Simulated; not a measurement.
# MgNH (triplet): one geometry, many settings at distance N1–Mg2 = 1.535 Å

Aim: run MgNH (triplet) at one geometry under a spread of methods and options, and see what each costs and gives.

The runs use an electronic-structure code, Gaussian basis; the settings change from run to run.

29 further runs of the same task are left out: 14 for a known fault of the program, 12 that didn't finish, 3 set aside as unsound or not needed. Runs told in other sessions of the task aren't counted.

### Step 1. The geometry

The geometry derives from a PBE0/def2-TZVP stationary point (not a proven minimum). One bond is set to the value named and the two fragments are kept rigid.

3 atoms, charge 0, spin multiplicity 3.

Atoms are counted from 1 here; the program's logs count them from 0.

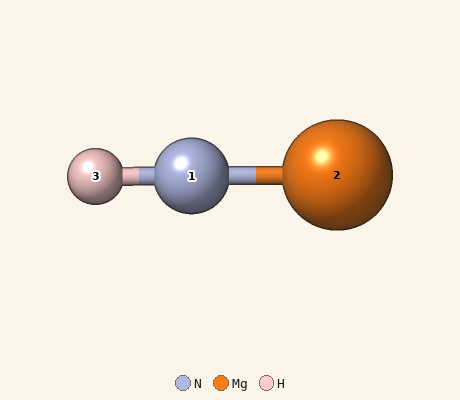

The geometry (nitrogen light blue, magnesium orange, hydrogen pink); atoms are numbered from 1 in the order of the file.

As a file:

```
N     0.0000    0.0000    0.1747
Mg    0.0000    0.0000   -1.3603
H     0.0000    0.0000    1.1857
```

### Step 2. NEVPT4(SD)(2,5)/6-31G

Contents of in.yaml:

```yaml
crystal:
  periodic: [false, false, false]
  atoms:
    - {symbol: N, position_ang: [0.000000, 0.000000, 0.174667]}
    - {symbol: Mg, position_ang: [0.000000, 0.000000, -1.360333]}
    - {symbol: H, position_ang: [0.000000, 0.000000, 1.185667]}
basis:
  gaussian: {orbitals: 6-31G, point_charges: [{charge: 0.50, position_ang: [3.869, 0.455, 0.997]}]}
magnetization: {spin_polarized: false, initial_magnetization: 2}
correlation: {method: fic_nevpt4_sd, electrons: all, active_space: {window: {electrons: 2, orbitals: 5}}}
scf: {lower_state_search: light}
```

The run is started by

```sh
> dft run in.yaml --threads 1 --pin off --events-out ev --progress --plain --max-ram 2393MiB
```

What it wrote:

```text
Functional definition: HF
  name "HF"
  cite "Fock, Z. Phys. 61, 126 (1930) doi:10.1007/BF01340294"
  parent pbe
  exchange = exact_x
  correlation = 0
301 factors; integrals over basis functions are off by at most 2.4e-4 eV
mean field evaluation 1: about -6923.2161 eV, gradient 2.2e1 eV
mean field evaluation 2: about -6923.2563 eV, gradient 2.2e1 eV
mean field evaluation 4: about -6924.8371 eV, gradient 2.2e0 eV
mean field evaluation 8: about -6924.8731 eV, gradient 3.6e-3 eV
mean field evaluation 16: about -6924.8699 eV, gradient 1.8e-1 eV
mean field evaluation 32: about -6924.8118 eV, gradient 1.7e-1 eV
mean field -6924.87312928 eV, -254.4843936534 hartree, gradient 1.9e-6 eV, S^2 2.000000; 5 other end points of the search recorded, 0 dependent functions left out
reference -6924.87312928 eV, -254.4843936534 hartree; 11, 9 occupied and 13, 15 virtual orbitals, 301 factors
state -6924.88784706 eV, -254.4849345217 hartree
state -6924.88784706 eV, -254.4849345217 hartree; corrected -6927.71898705 eV, -254.5889769974 hartree
WARN: 1 active orbitals are nearly empty or full. The corrections depend on them more than the energy does, and are more stable in an active space without them
Total energy: -6927.71898705 eV, -254.5889769974 hartree
```

Wall time 0.72 s (1 thread of Arm Neoverse V2, shared host).

From the report: 25 determinants; active occupations 1.00, 1.00, 0.00, 0.00, 0.00. The report marks this result as in doubt.

### Step 3. CCSD on UHF/cc-pVDZ

Contents of in.yaml:

```yaml
crystal:
  periodic: [false, false, false]
  atoms:
    - {symbol: N, position_ang: [0.000000, 0.000000, 0.174667]}
    - {symbol: Mg, position_ang: [0.000000, 0.000000, -1.360333]}
    - {symbol: H, position_ang: [0.000000, 0.000000, 1.185667]}
basis:
  gaussian: {orbitals: cc-pVDZ}
magnetization: {spin_polarized: true, initial_magnetization: 2}
correlation: {method: ccsd, electrons: all}
scf: {omitted_lower_state_checks: [cluster_reference]}
output: {forces: true}
```

Launched as before.

What it wrote, shortened:

```text
Functional definition: HF
  name "HF"
  cite "Fock, Z. Phys. 61, 126 (1930) doi:10.1007/BF01340294"
  parent pbe
[...]
344 factors; integrals over basis functions are off by at most 1.4e-3 eV
[...]
mean field -6925.79239889 eV, -254.5181761884 hartree, gradient 4.2e-6 eV, S^2 2.005648; 3 other end points of the search recorded, 0 dependent functions left out
reference -6925.79239889 eV, -254.5181761884 hartree; 11, 9 occupied and 26, 28 virtual orbitals, 344 factors
second order -4.21341068 eV of doubles, -0.00000000 eV of singles
cycle   1  -4.51814071 eV  change   -3.0e-1 eV  update   5.0e-2
[...]
cycle  12  -4.67249835 eV  change    1.9e-6 eV  update   2.0e-6
[...]
Total energy: -6930.46489724 eV, -254.6898873356 hartree
Atom 0 at     0.000000     0.000000     0.174667 Å, force     0.000000    -0.000000    13.516431 eV/Å
Atom 1 at     0.000000     0.000000    -1.360333 Å, force     0.000000     0.000000   -14.037996 eV/Å
Atom 2 at     0.000000     0.000000     1.185667 Å, force    -0.000000     0.000000     0.521564 eV/Å
Dipole moment:    -0.000000    -0.000000     0.097340 e Å
Checks for a lower state left out: cluster_reference
```

Wall time 2.5 s (1 thread of Arm Neoverse V2, shared host).

From the report: ⟨S²⟩ of the determinant 2.006 (pure triplet: 2.00); correlation -4.6725 eV; T1 0.010; largest double amplitude 0.05.

### Step 4. NEVPT4(SD)(2,5)/STO-3G

Contents of in.yaml:

```yaml
crystal:
  periodic: [false, false, false]
  atoms:
    - {symbol: N, position_ang: [0.000000, 0.000000, 0.174667]}
    - {symbol: Mg, position_ang: [0.000000, 0.000000, -1.360333]}
    - {symbol: H, position_ang: [0.000000, 0.000000, 1.185667]}
basis:
  gaussian: {orbitals: STO-3G}
magnetization: {spin_polarized: false, initial_magnetization: 2}
hamiltonian: {pseudopotentials: {relativity: scalar}}
correlation: {method: fic_nevpt4_sd, electrons: valence, active_space: {window: {electrons: 2, orbitals: 5}}}
scf: {lower_state_search: light}
```

Same command.

What it wrote, shortened:

```text
Functional definition: HF
  name "HF"
  cite "Fock, Z. Phys. 61, 126 (1930) doi:10.1007/BF01340294"
  parent pbe
[...]
163 factors; integrals over basis functions are off by at most 2.5e-4 eV
[...]
mean field -6843.80466192 eV, -251.5051824281 hartree, gradient 9.5e-6 eV, S^2 2.000000; 2 other end points of the search recorded, 0 dependent functions left out
reference -6843.80466192 eV, -251.5051824281 hartree; 11, 9 occupied and 4, 6 virtual orbitals, 163 factors
state -6843.81276075 eV, -251.5054800545 hartree
state -6843.81276075 eV, -251.5054800545 hartree; corrected -6845.34295016 eV, -251.5617134782 hartree
WARN: 1 active orbitals are nearly empty or full. The corrections depend on them more than the energy does, and are more stable in an active space without them
Total energy: -6845.34295016 eV, -251.5617134782 hartree
Relativity: scalar
```

It took 0.45 s on 1 thread of Arm Neoverse V2, shared host.

From the report: 8 determinants; active occupations 1.00, 1.00, 0.00, 0.00, 0.00. The report marks this result as in doubt.

### Step 5. BCCD on UHF/6-31G

Contents of in.yaml:

```yaml
crystal:
  periodic: [false, false, false]
  atoms:
    - {symbol: N, position_ang: [0.000000, 0.000000, 0.174667]}
    - {symbol: Mg, position_ang: [0.000000, 0.000000, -1.360333]}
    - {symbol: H, position_ang: [0.000000, 0.000000, 1.185667]}
basis:
  gaussian: {orbitals: 6-31G, fitting: {mean_field: def2-universal-jkfit}}
magnetization: {spin_polarized: true, initial_magnetization: 2}
correlation: {method: bccd, electrons: all}
output: {forces: true}
```

Launched as before.

What it wrote, shortened:

```text
Functional definition: HF
  name "HF"
  cite "Fock, Z. Phys. 61, 126 (1930) doi:10.1007/BF01340294"
  parent pbe
[...]
207 factors; integrals over basis functions are off by at most 2.3e-2 eV
[...]
mean field -6924.83415630 eV, -254.4829614228 hartree, gradient 1.3e-6 eV, S^2 2.004153; 4 other end points of the search recorded, 0 dependent functions left out
determinant -6924.83415630 eV, -254.4829614228 hartree, with singles and doubles -6927.66733119 eV, -254.5870786798 hartree
determinant -6921.65642843 eV, -254.3661820775 hartree, with singles and doubles -6924.50818054 eV, -254.4709820348 hartree
reference -6924.83415630 eV, -254.4829614228 hartree; 11, 9 occupied and 13, 15 virtual orbitals, 207 factors
second order -2.49995058 eV of doubles, -0.00000000 eV of singles
cycle   1  -2.82391572 eV  change    9.3e-3 eV  update   7.7e-3
[...]
cycle  10  -2.82394849 eV  change    1.5e-7 eV  update   1.2e-6
[...]
Total energy: -6927.65810479 eV, -254.5867396158 hartree
Atom 0 at     0.000000     0.000000     0.174667 Å, force    -0.000000    -0.000000    14.434392 eV/Å
Atom 1 at     0.000000     0.000000    -1.360333 Å, force     0.000000     0.000000   -14.735516 eV/Å
Atom 2 at     0.000000     0.000000     1.185667 Å, force    -0.000000    -0.000000     0.301124 eV/Å
Dipole moment:     0.000000     0.000000     0.083097 e Å
```

Run time: 1.2 s. Hardware: 1 thread of Arm Neoverse V2, shared host.

From the report: ⟨S²⟩ of the determinant 2.004 (pure triplet: 2.00); correlation -2.8239 eV; largest double amplitude 0.05.

### Step 6. HF (ROHF)/STO-3G

Contents of in.yaml:

```yaml
crystal:
  periodic: [false, false, false]
  atoms:
    - {symbol: N, position_ang: [0.000000, 0.000000, 0.174667]}
    - {symbol: Mg, position_ang: [0.000000, 0.000000, -1.360333]}
    - {symbol: H, position_ang: [0.000000, 0.000000, 1.185667]}
basis:
  gaussian: {orbitals: STO-3G, fitting: {mean_field: def2-universal-jkfit}, point_charges: [{charge: 1.00, position_ang: [4.544, -0.593, 0.322]}]}
magnetization: {spin_polarized: false, initial_magnetization: 2}
hamiltonian: {xc: hf, pseudopotentials: {relativity: scalar}}
output: {forces: true, orbitals: {seedname: orbitals}}
```

The command is unchanged.

What it wrote, shortened:

```text
Functional definition: HF
  name "HF"
  cite "Fock, Z. Phys. 61, 126 (1930) doi:10.1007/BF01340294"
  parent pbe
[...]
207 factors; integrals over basis functions are off by at most 6.5e-3 eV
[...]
mean field -6843.90090445 eV, -251.5087192759 hartree, gradient 6.2e-6 eV, S^2 2.000000; 2 other end points of the search recorded, 0 dependent functions left out
[...]
reference -6843.90090445 eV, -251.5087192759 hartree; 11, 9 occupied and 4, 6 virtual orbitals, 207 factors
Total energy: -6843.90090445 eV, -251.5087192759 hartree
Relativity: scalar
Atom 0 at     0.000000     0.000000     0.174667 Å, force     0.522271    -0.068159    11.852681 eV/Å
Atom 1 at     0.000000     0.000000    -1.360333 Å, force    -0.294881     0.038482   -13.371110 eV/Å
Atom 2 at     0.000000     0.000000     1.185667 Å, force    -0.161351     0.021058     1.456857 eV/Å
Dipole moment:    -0.044216     0.005770    -0.471745 e Å
```

It took 0.12 s on 1 thread of Arm Neoverse V2, shared host.

### Step 7. MP2 on UHF/6-31G

Contents of in.yaml:

```yaml
crystal:
  periodic: [false, false, false]
  atoms:
    - {symbol: N, position_ang: [0.000000, 0.000000, 0.174667]}
    - {symbol: Mg, position_ang: [0.000000, 0.000000, -1.360333]}
    - {symbol: H, position_ang: [0.000000, 0.000000, 1.185667]}
basis:
  gaussian: {orbitals: 6-31G}
magnetization: {spin_polarized: true, initial_magnetization: 2}
correlation: {method: mp2, electrons: outside_noble_gas}
output: {forces: true}
```

The command is unchanged.

What it wrote, shortened:

```text
Functional definition: HF
  name "HF"
  cite "Fock, Z. Phys. 61, 126 (1930) doi:10.1007/BF01340294"
  parent pbe
[...]
301 factors; integrals over basis functions are off by at most 2.4e-4 eV
[...]
mean field -6924.83476770 eV, -254.4829838915 hartree, gradient 4.4e-6 eV, S^2 2.004152; 3 other end points of the search recorded, 0 dependent functions left out
6 core orbitals not correlated: weight in the atoms' cores, before any rotation towards them, 0.998 or more for the frozen orbitals, at most 0.001 for the correlated occupied ones
reference -6924.83476770 eV, -254.4829838915 hartree; 5, 3 occupied and 13, 15 virtual orbitals, 301 factors
second order -2.38453611 eV of doubles, -0.00000000 eV of singles
[...]
Total energy: -6927.21930381 eV, -254.5706139772 hartree
Atom 0 at     0.000000     0.000000     0.174667 Å, force     0.000000     0.000000    14.641292 eV/Å
Atom 1 at     0.000000     0.000000    -1.360333 Å, force     0.000000    -0.000000   -14.788146 eV/Å
Atom 2 at     0.000000     0.000000     1.185667 Å, force    -0.000000    -0.000000     0.146854 eV/Å
Dipole moment:     0.000000     0.000000     0.083194 e Å
```

Wall time 0.27 s (1 thread of Arm Neoverse V2, shared host).

From the report: ⟨S²⟩ of the determinant 2.004 (pure triplet: 2.00).

### Step 8. MRCISD+Q(6,6)/def2-mTZVP

Contents of in.yaml:

```yaml
crystal:
  periodic: [false, false, false]
  atoms:
    - {symbol: N, position_ang: [0.000000, 0.000000, 0.174667]}
    - {symbol: Mg, position_ang: [0.000000, 0.000000, -1.360333]}
    - {symbol: H, position_ang: [0.000000, 0.000000, 1.185667]}
basis:
  gaussian: {orbitals: def2-mTZVP}
magnetization: {spin_polarized: false, initial_magnetization: 2}
correlation: {method: fic_mrcisd_q, electrons: outside_noble_gas, active_space: {window: {electrons: 6, orbitals: 6}, states: [{multiplicity: 3, weights: [1, 1, 1, 0.5]}], root: 2}}
```

The command is unchanged.

What it wrote, shortened:

```text
Functional definition: HF
  name "HF"
  cite "Fock, Z. Phys. 61, 126 (1930) doi:10.1007/BF01340294"
  parent pbe
[...]
588 factors; integrals over basis functions are off by at most 1.6e-7 eV
[...]
mean field -6925.69736202 eV, -254.5146836479 hartree, gradient 2.7e-6 eV, S^2 2.000000; 2 other end points of the search recorded, 0 dependent functions left out
reference -6925.69736202 eV, -254.5146836479 hartree; 11, 9 occupied and 25, 27 virtual orbitals, 588 factors
state -6926.63051483 eV, -254.5489763812 hartree
state -6926.08081775 eV, -254.5287753862 hartree
state -6922.54152231 eV, -254.3987086778 hartree
state -6920.92545493 eV, -254.3393192970 hartree
contracted CI cycle   1: correlation 0.00000000 eV, 0.0000000000 hartree, residual 1.89e1 eV
contracted CI cycle   2: correlation -3.43539747 eV, -0.1262485286 hartree, residual 3.66e0 eV
[...]
contracted CI cycle   2: correlation -4.10383774 eV, -0.1508132553 hartree, residual 4.58e0 eV
contracted CI cycle   3: correlation -4.33958962 eV, -0.1594769770 hartree, residual 1.48e0 eV
contracted CI cycle   4: correlation -4.37169587 eV, -0.1606568600 hartree, residual 5.90e-1 eV
contracted CI cycle   5: correlation -4.37636227 eV, -0.1608283470 hartree, residual 2.02e-1 eV
contracted CI cycle   6: correlation -4.37695121 eV, -0.1608499903 hartree, residual 6.97e-2 eV
contracted CI cycle   7: correlation -4.37701653 eV, -0.1608523907 hartree, residual 2.34e-2 eV
contracted CI cycle   8: correlation -4.37702314 eV, -0.1608526334 hartree, residual 7.63e-3 eV
contracted CI cycle   9: correlation -4.37702383 eV, -0.1608526589 hartree, residual 2.33e-3 eV
contracted CI cycle  10: correlation -4.37702389 eV, -0.1608526613 hartree, residual 6.87e-4 eV
state -6920.92545493 eV, -254.3393192970 hartree; corrected -6925.64091336 eV, -254.5126091981 hartree
Total energy: -6926.99082105 eV, -254.5622173906 hartree
```

It took 3.2 s on 1 thread of Arm Neoverse V2, shared host.

From the report: 200 determinants; active occupations (of the averaged states) 1.84, 1.43, 1.41, 1.28, 0.02, 0.02.

### Step 9. CISD/6-31G

Contents of in.yaml:

```yaml
crystal:
  periodic: [false, false, false]
  atoms:
    - {symbol: N, position_ang: [0.000000, 0.000000, 0.174667]}
    - {symbol: Mg, position_ang: [0.000000, 0.000000, -1.360333]}
    - {symbol: H, position_ang: [0.000000, 0.000000, 1.185667]}
basis:
  gaussian: {orbitals: 6-31G, fitting: {mean_field: def2-universal-jkfit}}
magnetization: {spin_polarized: false, initial_magnetization: 2}
correlation: {active_space: {ras: {orbitals: [7, 2, 13], electrons: 16, max_holes: 2, max_particles: 2}, fixed_orbitals: true}}
scf: {lower_state_search: full}
```

Launched as before.

What it wrote:

```text
Functional definition: HF
  name "HF"
  cite "Fock, Z. Phys. 61, 126 (1930) doi:10.1007/BF01340294"
  parent pbe
  exchange = exact_x
  correlation = 0
207 factors; integrals over basis functions are off by at most 2.3e-2 eV
mean field evaluation 1: about -6923.1873 eV, gradient 2.2e1 eV
mean field evaluation 2: about -6924.1751 eV, gradient 1.3e1 eV
mean field evaluation 4: about -6924.7991 eV, gradient 3.6e-1 eV
mean field evaluation 8: about -6924.7050 eV, gradient 3.6e0 eV
mean field evaluation 16: about -6913.3343 eV, gradient 3.5e1 eV
mean field evaluation 32: about -6924.8005 eV, gradient 2.3e-1 eV
mean field -6924.80084476 eV, -254.4817372464 hartree, gradient 1.1e-6 eV, S^2 2.000000; 7 other end points of the search recorded, 0 dependent functions left out
reference -6924.80084476 eV, -254.4817372464 hartree; 11, 9 occupied and 13, 15 virtual orbitals, 207 factors
state -6927.54210296 eV, -254.5824766271 hartree
Total energy: -6927.54210296 eV, -254.5824766271 hartree
```

Wall time 1.6 s (1 thread of Arm Neoverse V2, shared host).

From the report: 19,556 determinants.

### Step 10. MP2 on ROHF/6-31G*

Contents of in.yaml:

```yaml
crystal:
  periodic: [false, false, false]
  atoms:
    - {symbol: N, position_ang: [0.000000, 0.000000, 0.174667]}
    - {symbol: Mg, position_ang: [0.000000, 0.000000, -1.360333]}
    - {symbol: H, position_ang: [0.000000, 0.000000, 1.185667]}
basis:
  gaussian: {orbitals: "6-31G*"}
magnetization: {spin_polarized: false, initial_magnetization: 2}
correlation: {method: mp2, electrons: outside_noble_gas}
```

The command is unchanged.

What it wrote:

```text
Functional definition: HF
  name "HF"
  cite "Fock, Z. Phys. 61, 126 (1930) doi:10.1007/BF01340294"
  parent pbe
  exchange = exact_x
  correlation = 0
308 factors; integrals over basis functions are off by at most 5.5e-4 eV
mean field evaluation 1: about -6923.3921 eV, gradient 2.3e1 eV
mean field evaluation 2: about -6923.4287 eV, gradient 2.3e1 eV
mean field evaluation 4: about -6925.0788 eV, gradient 2.4e0 eV
mean field evaluation 8: about -6925.1194 eV, gradient 6.5e-4 eV
mean field evaluation 16: about -6925.1194 eV, gradient 2.8e-6 eV
mean field -6925.11940527 eV, -254.4934441293 hartree, gradient 2.6e-6 eV, S^2 2.000000; 2 other end points of the search recorded, 0 dependent functions left out
mean field evaluation 32: about -6924.5420 eV, gradient 4.2e0 eV
6 core orbitals not correlated: weight in the atoms' cores, before any rotation towards them, 0.998 or more for the frozen orbitals, at most 0.001 for the correlated occupied ones
reference -6925.11940527 eV, -254.4934441293 hartree; 5, 3 occupied and 25, 27 virtual orbitals, 308 factors
second order -3.94924315 eV of doubles, -0.06367677 eV of singles
Total energy: -6929.13232520 eV, -254.6409162164 hartree
```

Wall time 0.24 s (1 thread of Arm Neoverse V2, shared host).

### Step 11. The runs in one table

Where basis and cores are those of an earlier FCI/6-31G run (-6927.6155 eV), and the records show the same count of frozen orbitals and kind of state, the miss against it is given; a blank cell means that this couldn't be shown. † marks a result that the program doubts.

```
                                                   level         correlated  functions  energy (eV)  from FCI (meV)    time
         NEVPT4(SD)(2,5)/6-31G (beside a point charge) †                all         24   -6927.7190                  0.72 s
                                     CCSD on UHF/cc-pVDZ                all         37   -6930.4649                   2.5 s
               NEVPT4(SD)(2,5)/STO-3G (relativity set) †            valence         15   -6845.3430                  0.45 s
                                       BCCD on UHF/6-31G                all         24   -6927.6581                   1.2 s
HF (ROHF)/STO-3G (beside a point charge, relativity set)                            15   -6843.9009                  0.12 s
                                        MP2 on UHF/6-31G  outside noble gas         24   -6927.2193           396.2  0.27 s
 MRCISD+Q(6,6)/def2-mTZVP (excited root 2 of an average)  outside noble gas         36   -6926.9908                   3.2 s
                                              CISD/6-31G            valence         24   -6927.5421                   1.6 s
                                      MP2 on ROHF/6-31G*  outside noble gas         36   -6929.1323                  0.24 s
```

### Step 12. Summary of results

| quantity | value |
| --- | --- |
| runs | 9 |
| quickest | HF (ROHF)/STO-3G (beside a point charge, relativity set), 0.12 s |
| slowest | MRCISD+Q(6,6)/def2-mTZVP (excited root 2 of an average), 3.2 s |

What this shows: Total energies in different bases, with other cores or another treatment of relativity can't be set against each other. MRCISD+Q(6,6)/def2-mTZVP (excited root 2 of an average) took 26 times as long as HF (ROHF)/STO-3G (beside a point charge, relativity set); the jobs differ in more than the method.
